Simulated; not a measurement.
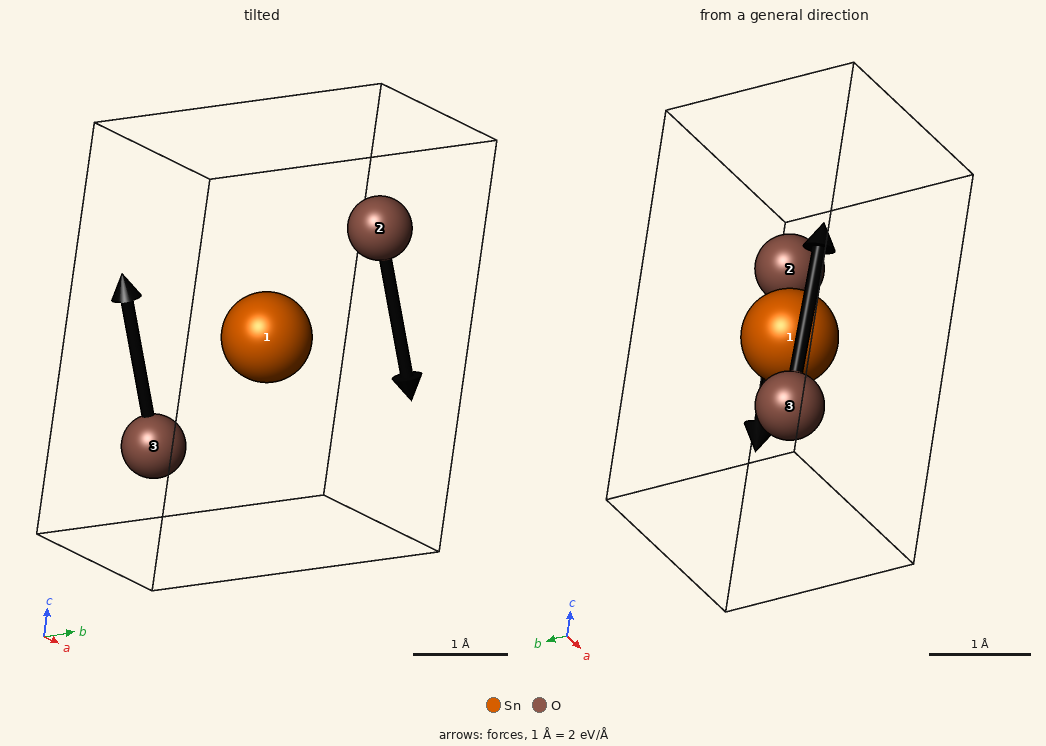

The crystal in a spheres-only representation, seen slightly off an axis and from a general direction. The cell (the run's own, in a reduced setting) is outlined; an atom on or near a face, edge or corner is repeated at each equivalent position. The arrows are the computed forces on the atoms.

System: SnO$_{2}$. The calculation used DFT PBE, scalar-relativistic, plane waves, PAW, with E_cut = 420 eV, k-points about 0.20 Å⁻¹ apart, Gaussian smearing of 0.02 eV, no spin polarisation.

Q: Is the structure at rest?

A: No. The atoms still feel forces of up to about 3.3 eV/Å, far above a usual threshold of 0.01 to 0.03 eV/Å.

Q: Which atom has the biggest force on it?

A: O2 and O3, about 3.3 eV/Å.

Origin of the cell: a structure listed in the Materials Project. The cell was then strained or its atoms displaced on purpose. It went into a calculation with the program.

Timing: the PBE single point behind this (3 atoms in its input) took 16 s of wall time on one thread (processor not recorded). Command: `dft run input.yaml --threads 1 --pin off --max-ram 1331MiB --backend cpu --events-out ev --progress --plain --runs-dir out`. The program was a development build.
